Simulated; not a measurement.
# Strain and the band edges of TiO2

Wanted: volume and shear deformation potentials of TiO2, with elastic constants from the same runs. The cell was relaxed beforehand at this level; its volume lies 4.0 % under that of the starting entry.

Main program and level: unnamed code; DFT PBEsol, scalar-relativistic, plane waves, PAW; PAW set soft_1.

### Step 1. The structure

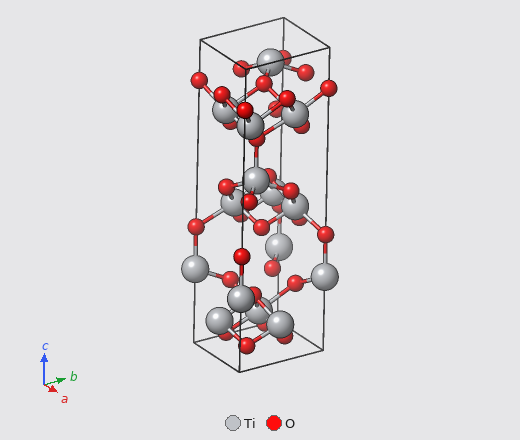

The cell as given, slightly off an axis (titanium light grey, oxygen red). This picture shows the conventional cell, with its axes. Bonds to atoms that aren't drawn are left out. Some periodic images of atoms are drawn too.

### Step 2. Tighter thresholds

The runs that follow take small differences, which need a base closer to rest than an ordinary relaxation gives.

input.yaml reads:

```yaml
crystal:
  lattice:
    - [2.9704170982, 1.7149711112, 4.6972142785]
    - [-2.9704170982, 1.7149711112, 4.6972142785]
    - [0.0, -3.4299422225, 4.6972142785]
  atoms:
    - { symbol: Ti, position: [0.2426832949, 0.2426832949, 0.2426832949] }
    - { symbol: Ti, position: [0.0993204045, 0.6309695223, 0.6309695223] }
    - { symbol: Ti, position: [0.6309695223, 0.0993204045, 0.6309695223] }
    - { symbol: Ti, position: [0.6309695223, 0.6309695223, 0.0993204045] }
    - { symbol: O, position: [0.3663576936, 0.3663576936, 0.8689974388] }
    - { symbol: O, position: [0.3663576936, 0.8689974388, 0.3663576936] }
    - { symbol: O, position: [0.8689974388, 0.3663576936, 0.3663576936] }
    - { symbol: O, position: [0.3819600066, 0.3819600066, 0.3819600066] }
    - { symbol: O, position: [0.8650902843, 0.8650902843, 0.8650902843] }
    - { symbol: O, position: [0.4214949511, 0.874175094, 0.874175094] }
    - { symbol: O, position: [0.874175094, 0.4214949511, 0.874175094] }
    - { symbol: O, position: [0.874175094, 0.874175094, 0.4214949511] }
kpoints:
  mp_grid: { grid: [6, 6, 6] }
hamiltonian:
  xc: pbesol
  pseudopotentials: { kind: paw, paw: { folder: soft_1 }, xc_functional: pbe }
scf:
  occupations: { method: fixed }
output:
  forces: true
  stress: true
  eigenvalues: true
basis:
  ecutwfc: 600.0
relax:
  adjacent_minimum: "off"
  f_tol: 0.001
  max_steps: 60
  cell: { stress_tol: 0.01 }
```

On the command line:

```console
$ dft run input.yaml --threads 4 --pin off --max-ram 16384MiB --backend cpu --events-out ev --progress --plain --runs-dir out
```

Numbers of over 12 decimals in the logs are rounded to 6 here.

Output:

```text
Engine: dft, aarch64-unknown-linux-gnu
Pseudopotentials: kind: paw
Pseudopotential: Ti, paw, valence charge 12, recommended cutoff 420 eV (normal), soft_1/Ti.paw
Pseudopotential: O, paw, valence charge 6, recommended cutoff 420 eV (normal), soft_1/O.paw
Functional definition: PBEsol
  exchange = pbesol_x
  correlation = pbesol_c
Crystal: 12 atoms, lattice volume = 143.571 Å³
[...]
- { symbol: O, position: [0.366358, 0.8689974388, 0.366358] }
    - { symbol: O, position: [0.8689974388, 0.366358, 0.366358] }
    - { symbol: O, position: [0.381960, 0.381960, 0.3819600066] }
    - { symbol: O, position: [0.8650902843, 0.8650902843, 0.865090] }
    - { symbol: O, position: [0.4214949511, 0.874175, 0.874175094] }
    - { symbol: O, position: [0.874175, 0.4214949511, 0.874175094] }
    - { symbol: O, position: [0.874175, 0.874175, 0.4214949511] }
[key lines of the parts left out:]
SCF converged after 9 iterations
Free energy (F): -14397.241008 eV
Fermi energy:    6.440693 eV
P = ⅓ Tr σ = 0.0048 GPa (0.048 kbar)
```

Wall time 38 s (4 threads of Arm Neoverse V1, shared host); peak memory 0.8 GiB.

Little changed from the start: no atom moved by 0.005 Å and no cell edge by 0.1 %.

This step gave:

```yaml
free_energy: -14397.2410 eV
pressure: 0.004840 GPa
energy_per_atom: -1199.7701 eV
volume_per_atom: 11.96 Å³/atom
vbm_k: 0, 0, -0.5
cbm_k: 0, 0, 0
gap_on_the_ground_state_mesh: 2.531 eV
direct_gap_on_the_ground_state_mesh: 2.755 eV
```

### Step 3. Curvature at the band edges

The curvature is taken from levels at small steps around each extremum, in 13 directions and at two step lengths.

Changes to input.yaml since step 2:

```diff
@@ -24,13 +24,24 @@
 scf:
-  occupations: { method: fixed }
+  occupations: { method: gaussian, width: 0.01 }
+  n_extra_bands: 18
 output:
-  forces: true
-  stress: true
   eigenvalues: true
+  eigenstates:
+    kpoints:
+      - [0.0, 0.0, 0.0]
+      - [0.003782053, -0.003782053, 0.0]
+      - [0.002183569, 0.002183569, -0.004367138]
+      - [0.005980679, 0.005980679, 0.005980679]
+      - [0.004218331, -0.001130299, -0.003088033]
+      - [0.001130299, -0.004218331, 0.003088033]
+      - [0.006903294, 0.001554664, 0.004228979]
+      - [-0.001554664, -0.006903294, -0.004228979]
+      [... 98 more points cut here ...]
 basis:
   ecutwfc: 600.0
-relax:
-  adjacent_minimum: "off"
-  f_tol: 0.001
-  max_steps: 60
-  cell: { stress_tol: 0.01 }
+checkpoint:
+  read: start.run
+  write: ck
+  compress: false
+  write_wavefunctions: false
+  write_every: 100000
```

Output:

```text
Warning: checkpoint.read: basis.xc_grid differs: saved 2, current 1 (points along each axis for each point of the dense box; where the key is left out runs that use forces, runs that use the stress, dielectric runs by a finite field, finite-displacement phonons, runs of phonons.displacement_patterns under a GGA or a meta-GGA, phonons by method: dfpt, dielectric runs by the response, runs on support functions, runs on [...]
[...]
--- Band table (eV; the first three rows and the last of 32) ---
  k-point 0: bands = [... 44 lower, 5.7222, 5.9360, 5.9360, 5.9963, 8.9719, 8.9719, 9.6647, 9.8404, ... 14 higher]
  k-point 1: bands = [... 44 lower, 5.6672, 5.7637, 5.9521, 6.2389, 9.0607, 9.0739, 9.6655, 9.8455, ... 14 higher]
  k-point 2: bands = [... 44 lower, 5.6042, 5.7384, 5.9767, 6.3935, 9.2139, 9.2887, 9.6104, 9.9460, ... 14 higher]
  k-point 31: bands = [... 44 lower, 5.4414, 5.4414, 5.7539, 5.7539, 9.3491, 9.3491, 9.5268, 9.9423, ... 14 higher]
[key lines of the parts left out:]
SCF converged after 2 iterations
Free energy (F): -14397.241079 eV
Fermi energy:    7.706294 eV
```

The job ended after 61 s (4 threads; peak memory 1.2 GiB).

This step gave:

```yaml
free_energy: -14397.2411 eV
gap: 2.531 eV
least_direct_gap_at_the_extrema: 2.820 eV
```

Principal masses from central differences at 0.008 and 0.03 1/Å; none where several bands meet, where no mass tensor could be fitted or where the gap at the point is too small for a parabola. Band extrema:

```tsv
band	point	k1	k2	k3	valleys in the zone	degeneracy	E - E_VBM (eV)	direct gap there (eV)	m1 (m_e)	m2 (m_e)	m3 (m_e)	DOS mass of one valley (m_e)	conductivity mass (m_e)	non-parabolicity (1/eV)
conduction	Γ	0	0	0	1	2	2.531	2.976	-	-	-	-	-	-
valence	L	0	0	-0.5	3	1	0	2.82	-	-	-	-	-	-
```

The refined gap is 2.531 eV, within a few meV of the value on the ground-state mesh.

### Step 4. Strained cell: uniform, +0.5 %

Uniform scaling of the cell gives the volume potentials and the stiffness against it.

The cell differs from the one that the last finished run ended in (a 5.816 → 5.845 Å, b 5.816 → 5.845 Å, c 5.816 → 5.845 Å).

input.yaml reads:

```yaml
crystal:
  lattice:
    - [2.9852691837, 1.7235459668, 4.7207003499]
    - [-2.9852691837, 1.7235459668, 4.7207003499]
    - [0.0, -3.4470919336, 4.7207003499]
  atoms:
    - { symbol: Ti, position: [0.2426832949, 0.2426832949, 0.2426832949] }
    - { symbol: Ti, position: [0.0993204045, 0.6309695223, 0.6309695223] }
    - { symbol: Ti, position: [0.6309695223, 0.0993204045, 0.6309695223] }
    - { symbol: Ti, position: [0.6309695223, 0.6309695223, 0.0993204045] }
    - { symbol: O, position: [0.3663576936, 0.3663576936, 0.8689974388] }
    - { symbol: O, position: [0.3663576936, 0.8689974388, 0.3663576936] }
    - { symbol: O, position: [0.8689974388, 0.3663576936, 0.3663576936] }
    - { symbol: O, position: [0.3819600066, 0.3819600066, 0.3819600066] }
    - { symbol: O, position: [0.8650902843, 0.8650902843, 0.8650902843] }
    - { symbol: O, position: [0.4214949511, 0.874175094, 0.874175094] }
    - { symbol: O, position: [0.874175094, 0.4214949511, 0.874175094] }
    - { symbol: O, position: [0.874175094, 0.874175094, 0.4214949511] }
kpoints:
  mp_grid: { grid: [3, 3, 3] }
hamiltonian:
  xc: pbesol
  pseudopotentials: { kind: paw, paw: { folder: soft_1 }, xc_functional: pbe }
scf:
  occupations: { method: gaussian, width: 0.01 }
  n_extra_bands: 12
output:
  forces: true
  stress: true
  eigenvalues: true
  eigenstates:
    kpoints: [[0.0, 0.0, 0.0], [0.0, 0.0, 0.5], [0.0, 0.5, 0.0], [0.5, 0.0, 0.0]]
  write_potential: true
  volumetric_format: npy
basis:
  ecutwfc: 600.0
relax:
  adjacent_minimum: "off"
  f_tol: 0.002
  max_steps: 30
```

Output:

```text
[...]
- { symbol: O, position: [0.364675, 0.364675, 0.870485] }
    - { symbol: O, position: [0.364675, 0.870485, 0.364675] }
    - { symbol: O, position: [0.870485, 0.364675, 0.364675] }
    - { symbol: O, position: [0.382269, 0.382269, 0.382269] }
    - { symbol: O, position: [0.864712, 0.864712, 0.864712] }
    - { symbol: O, position: [0.424069, 0.873633, 0.873633] }
    - { symbol: O, position: [0.873633, 0.424069, 0.873633] }
    - { symbol: O, position: [0.873633, 0.873633, 0.424069] }
[key lines of the parts left out:]
SCF converged after 5 iterations
Free energy (F): -14397.229524 eV
Fermi energy:    7.493347 eV
P = ⅓ Tr σ = -1.4823 GPa (-14.823 kbar)
```

Elapsed: 25 s, on 4 threads; peak memory 0.64 GiB; 92 s of CPU time.

Relaxation path:

```tsv
step	energy less that of the first step (eV)	largest force component (eV/Å)
1	0.0000	0.2475
2	-0.0077	0.1308
3	-0.0093	0.0373
4	-0.0094	0.0127
5	-0.0094	0.0065
6	-0.0094	0.0028
7	-0.0094	0.0006
```

Forces are held to the 6 operations that the run works with; a distortion that breaks them can't arise in this run.

The atoms that moved most (Å):

```tsv
atom	dx	dy	dz	length
O5	0.000	-0.011	-0.009	0.014
O6	-0.009	0.005	-0.009	0.014
O7	0.009	0.005	-0.009	0.014
O12	0.000	-0.011	0.007	0.013
O10	0.009	0.005	0.007	0.013
O11	-0.009	0.005	0.007	0.013
O9	0.000	0.000	-0.005	0.005
```

The relaxed structure:

```xyz
12
Lattice="2.9853 1.7235 4.7207 -2.9853 1.7235 4.7207 0.0000 -3.4471 4.7207" Properties=species:S:1:pos:R:3 pbc="T T T"
Ti    0.0000    0.0000    3.4391
Ti   -1.5894   -0.9176    6.4275
Ti    1.5894   -0.9176    6.4275
Ti    0.0000    1.8353    6.4275
O     0.0000   -1.7436    7.5523
O    -1.5100    0.8718    7.5523
O     1.5100    0.8718    7.5523
O     0.0000    0.0000    5.4137
O     0.0000    0.0000   12.2461
O    -1.3421   -0.7748   10.2502
O     1.3421   -0.7748   10.2502
O     0.0000    1.5497   10.2502
```

A gap read on the k-mesh alone can miss the band edges.

From the run's Fermi level; bands 1 to 48 are filled. Levels at the listed points:

```tsv
k1	k2	k3	band 46 (eV)	band 47 (eV)	band 48 (eV)	band 49 (eV)	band 50 (eV)	band 51 (eV)
0	0	0	-1.761	-1.761	-1.718	1.297	1.297	1.982
0	0	0.5	-1.922	-1.695	-1.254	1.57	1.713	1.911
0	0.5	0	-1.922	-1.695	-1.254	1.57	1.713	1.911
0.5	0	0	-1.922	-1.695	-1.254	1.57	1.713	1.911
```

The pressure is -1.48 GPa.

### Step 5. Strained cell: uniform, -0.5 %

The same strain reversed: the difference of the two runs gives the linear term.

The cell differs from the one that the last finished run ended in (a 5.845 → 5.787 Å, b 5.845 → 5.787 Å, c 5.845 → 5.787 Å).

Changes to input.yaml since step 4:

```diff
@@ -2,5 +2,5 @@
   lattice:
-    - [2.9852691837, 1.7235459668, 4.7207003499]
-    - [-2.9852691837, 1.7235459668, 4.7207003499]
-    - [0.0, -3.4470919336, 4.7207003499]
+    - [2.9555650127, 1.7063962557, 4.6737282071]
+    - [-2.9555650127, 1.7063962557, 4.6737282071]
+    - [0.0, -3.4127925114, 4.6737282071]
   atoms:
```

Output:

```text
[...]
Crystal: 12 atoms, lattice volume = 141.428 Å³
Basis set: ecut = 600 eV, 4741 PW (Γ), exchange–correlation on 96×96×96 points (8 copies of the dense FFT grid, shifted against one another)
Bands: 60, of which v1, the nominal top of the filled ones, is band 48 counted from 1 (47 counted from 0)
Symmetry: 6 space group operations
[...]
- { symbol: O, position: [0.368146, 0.368146, 0.867431] }
    - { symbol: O, position: [0.368146, 0.867431, 0.368146] }
    - { symbol: O, position: [0.867431, 0.368146, 0.368146] }
    - { symbol: O, position: [0.381593, 0.381593, 0.381593] }
    - { symbol: O, position: [0.865446, 0.865446, 0.865446] }
    - { symbol: O, position: [0.418818, 0.874816, 0.874816] }
    - { symbol: O, position: [0.874816, 0.418818, 0.874816] }
    - { symbol: O, position: [0.874816, 0.874816, 0.418818] }
[key lines of the parts left out:]
SCF converged after 5 iterations
Free energy (F): -14397.229020 eV
Fermi energy:    7.879012 eV
P = ⅓ Tr σ = 1.5881 GPa (15.881 kbar)
```

It took 21 s on 4 threads; peak memory 0.64 GiB; 79 s of CPU time.

Relaxation path:

```tsv
step	energy less that of the first step (eV)	largest force component (eV/Å)
1	0.0000	0.2526
2	-0.0079	0.1260
3	-0.0096	0.0365
4	-0.0097	0.0125
5	-0.0097	0.0054
6	-0.0097	0.0015
```

The run keeps the 6 symmetry operations that it works with, so distortions that break them were not tested.

The atoms that moved most (Å):

```tsv
atom	dx	dy	dz	length
O5	0.000	0.011	0.009	0.015
O6	0.010	-0.006	0.009	0.015
O7	-0.010	-0.006	0.009	0.015
O11	0.010	-0.006	-0.007	0.013
O10	-0.010	-0.006	-0.007	0.013
O12	0.000	0.011	-0.007	0.013
O8	0.000	0.000	-0.005	0.005
```

The relaxed structure:

```cif
data_structure
_symmetry_space_group_name_H-M 'P 1'
_symmetry_Int_Tables_number 1
_cell_length_a 5.7871
_cell_length_b 5.7871
_cell_length_c 5.7871
_cell_angle_alpha 61.423
_cell_angle_beta 61.423
_cell_angle_gamma 61.423
_cell_volume 141.43
loop_
_atom_site_label
_atom_site_type_symbol
_atom_site_fract_x
_atom_site_fract_y
_atom_site_fract_z
_atom_site_occupancy
Ti1 Ti 0.24242 0.24242 0.24242 1
Ti2 Ti 0.09973 0.63060 0.63060 1
Ti3 Ti 0.63060 0.09973 0.63060 1
Ti4 Ti 0.63060 0.63060 0.09973 1
O5 O 0.36815 0.36815 0.86743 1
O6 O 0.36815 0.86743 0.36815 1
O7 O 0.86743 0.36815 0.36815 1
O8 O 0.38159 0.38159 0.38159 1
O9 O 0.86545 0.86545 0.86545 1
O10 O 0.41882 0.87482 0.87482 1
O11 O 0.87482 0.41882 0.87482 1
O12 O 0.87482 0.87482 0.41882 1
```

From the run's Fermi level; bands 1 to 48 are filled. Levels at the listed points:

```tsv
k1	k2	k3	band 46 (eV)	band 47 (eV)	band 48 (eV)	band 49 (eV)	band 50 (eV)	band 51 (eV)
0	0	0	-1.735	-1.735	-1.656	1.277	1.277	1.977
0	0	0.5	-1.914	-1.7	-1.234	1.582	1.744	1.949
0	0.5	0	-1.914	-1.7	-1.234	1.582	1.744	1.949
0.5	0	0	-1.914	-1.7	-1.234	1.582	1.744	1.949
```

The pressure is 1.59 GPa.

From the first step to the last the energy fell by 0.010 eV, and the largest move was 0.015 Å (O5 and 2 other atoms alike).

### Step 6. Strained cell: along x, +0.5 %

A stretch along x gives the potentials and stresses for that axis.

The cell differs from the one that the last finished run ended in (a 5.787 → 5.824 Å, b 5.787 → 5.824 Å, c 5.787 → 5.816 Å, γ 61.4 → 61.7°).

Changes to input.yaml since step 5:

```diff
@@ -2,5 +2,5 @@
   lattice:
-    - [2.9555650127, 1.7063962557, 4.6737282071]
-    - [-2.9555650127, 1.7063962557, 4.6737282071]
-    - [0.0, -3.4127925114, 4.6737282071]
+    - [2.9852691837, 1.7149711112, 4.6972142785]
+    - [-2.9852691837, 1.7149711112, 4.6972142785]
+    - [0.0, -3.4299422225, 4.6972142785]
   atoms:
```

Output:

```text
[...]
Crystal: 12 atoms, lattice volume = 144.289 Å³
Basis set: ecut = 600 eV, 4831 PW (Γ), exchange–correlation on 96×96×96 points (8 copies of the dense FFT grid, shifted against one another)
Bands: 60, of which v1, the nominal top of the filled ones, is band 48 counted from 1 (47 counted from 0)
Symmetry: 2 space group operations
[...]
- { symbol: O, position: [0.365448, 0.365448, 0.869396] }
    - { symbol: O, position: [0.365876, 0.869585, 0.366082] }
    - { symbol: O, position: [0.869585, 0.365876, 0.366082] }
    - { symbol: O, position: [0.381915, 0.381915, 0.382348] }
    - { symbol: O, position: [0.865377, 0.865377, 0.864541] }
    - { symbol: O, position: [0.422943, 0.873022, 0.874359] }
    - { symbol: O, position: [0.873022, 0.422943, 0.874359] }
    - { symbol: O, position: [0.874115, 0.874115, 0.421766] }
[key lines of the parts left out:]
SCF converged after 6 iterations
Free energy (F): -14397.237197 eV
Fermi energy:    7.621136 eV
P = ⅓ Tr σ = -0.5818 GPa (-5.818 kbar)
```

Elapsed: 32 s, on 4 threads; peak memory 0.66 GiB.

The steps of the relaxation:

```tsv
step	energy less that of the first step (eV)	largest force component (eV/Å)
1	0.0000	0.1413
2	-0.0015	0.0483
3	-0.0018	0.0085
4	-0.0019	0.0067
5	-0.0019	0.0034
6	-0.0019	0.0005
```

Forces are held to the 2 operations that the run works with; a distortion that breaks them can't arise in this run.

The relaxed structure:

```
Ti O
1.0
     2.98527    1.71497    4.69721
    -2.98527    1.71497    4.69721
     0.00000   -3.42994    4.69721
Ti O
4 8
Direct
  0.24248 0.24248 0.24282
  0.09884 0.63143 0.63058
  0.63143 0.09884 0.63058
  0.63152 0.63152 0.09964
  0.36545 0.36545 0.86940
  0.36588 0.86958 0.36608
  0.86958 0.36588 0.36608
  0.38191 0.38191 0.38235
  0.86538 0.86538 0.86454
  0.42294 0.87302 0.87436
  0.87302 0.42294 0.87436
  0.87412 0.87412 0.42177
```

From the run's Fermi level; bands 1 to 48 are filled. Levels at the listed points:

```tsv
k1	k2	k3	band 46 (eV)	band 47 (eV)	band 48 (eV)	band 49 (eV)	band 50 (eV)	band 51 (eV)
0	0	0	-1.754	-1.749	-1.69	1.285	1.297	1.986
0	0	0.5	-1.914	-1.698	-1.239	1.581	1.722	1.93
0	0.5	0	-1.917	-1.693	-1.243	1.574	1.722	1.92
0.5	0	0	-1.917	-1.693	-1.243	1.574	1.722	1.92
```

### Step 7. Strained cell: along x, -0.5 %

The opposite sign, so that central differences cancel the even orders.

The cell differs from the one that the last finished run ended in (a 5.824 → 5.809 Å, b 5.824 → 5.809 Å, γ 61.7 → 61.2°).

Changes to input.yaml since step 6:

```diff
@@ -2,4 +2,4 @@
   lattice:
-    - [2.9852691837, 1.7149711112, 4.6972142785]
-    - [-2.9852691837, 1.7149711112, 4.6972142785]
+    - [2.9555650127, 1.7149711112, 4.6972142785]
+    - [-2.9555650127, 1.7149711112, 4.6972142785]
     - [0.0, -3.4299422225, 4.6972142785]
```

Output:

```text
[...]
Crystal: 12 atoms, lattice volume = 142.853 Å³
Basis set: ecut = 600 eV, 4775 PW (Γ), exchange–correlation on 96×96×96 points (8 copies of the dense FFT grid, shifted against one another)
Bands: 60, of which v1, the nominal top of the filled ones, is band 48 counted from 1 (47 counted from 0)
Symmetry: 2 space group operations
[...]
- { symbol: O, position: [0.367298, 0.367298, 0.868622] }
    - { symbol: O, position: [0.366866, 0.868369, 0.366680] }
    - { symbol: O, position: [0.868369, 0.366866, 0.366680] }
    - { symbol: O, position: [0.381993, 0.381993, 0.381544] }
    - { symbol: O, position: [0.864772, 0.864772, 0.865617] }
    - { symbol: O, position: [0.420017, 0.875384, 0.874008] }
    - { symbol: O, position: [0.875384, 0.420017, 0.874008] }
    - { symbol: O, position: [0.874260, 0.874260, 0.421197] }
[key lines of the parts left out:]
SCF converged after 6 iterations
Free energy (F): -14397.237033 eV
Fermi energy:    7.743308 eV
P = ⅓ Tr σ = 0.6153 GPa (6.153 kbar)
```

It took 34 s on 4 threads; peak memory 0.66 GiB; 2.2 min of CPU time.

Step by step:

```tsv
step	energy less that of the first step (eV)	largest force component (eV/Å)
1	0.0000	0.1462
2	-0.0016	0.0496
3	-0.0019	0.0090
4	-0.0019	0.0062
5	-0.0019	0.0045
6	-0.0019	0.0006
```

The run keeps the 2 symmetry operations that it works with, so distortions that break them were not tested.

The relaxed structure:

```cif
data_structure
_symmetry_space_group_name_H-M 'P 1'
_symmetry_Int_Tables_number 1
_cell_length_a 5.8086
_cell_length_b 5.8086
_cell_length_c 5.8162
_cell_angle_alpha 61.382
_cell_angle_beta 61.382
_cell_angle_gamma 61.171
_cell_volume 142.85
loop_
_atom_site_label
_atom_site_type_symbol
_atom_site_fract_x
_atom_site_fract_y
_atom_site_fract_z
_atom_site_occupancy
Ti1 Ti 0.24285 0.24285 0.24254 1
Ti2 Ti 0.09982 0.63052 0.63133 1
Ti3 Ti 0.63052 0.09982 0.63133 1
Ti4 Ti 0.63040 0.63040 0.09899 1
O5 O 0.36730 0.36730 0.86862 1
O6 O 0.36687 0.86837 0.36668 1
O7 O 0.86837 0.36687 0.36668 1
O8 O 0.38199 0.38199 0.38154 1
O9 O 0.86477 0.86477 0.86562 1
O10 O 0.42002 0.87538 0.87401 1
O11 O 0.87538 0.42002 0.87401 1
O12 O 0.87426 0.87426 0.42120 1
```

From the run's Fermi level; bands 1 to 48 are filled. Levels at the listed points:

```tsv
k1	k2	k3	band 46 (eV)	band 47 (eV)	band 48 (eV)	band 49 (eV)	band 50 (eV)	band 51 (eV)
0	0	0	-1.743	-1.737	-1.681	1.282	1.295	1.98
0	0	0.5	-1.918	-1.691	-1.243	1.575	1.741	1.934
0	0.5	0	-1.916	-1.697	-1.24	1.583	1.741	1.944
0.5	0	0	-1.916	-1.697	-1.24	1.583	1.741	1.944
```

From the first step to the last the energy fell by 0.002 eV, and the largest move was 0.008 Å (O5).

(Continued in part 2 of 2.)

[Launcher and loader lines and one remark on files are left out of these logs.]

[Logs are printed without paths, hosts, clocks, repeated set-up lines and the standing remarks that a program may print on its own settings, such as how far it seeks lower states.]

[Hosts, paths, dates, database ids (printed as entryN), source tags and the programs' standing remarks are cut or masked in the printed files.]
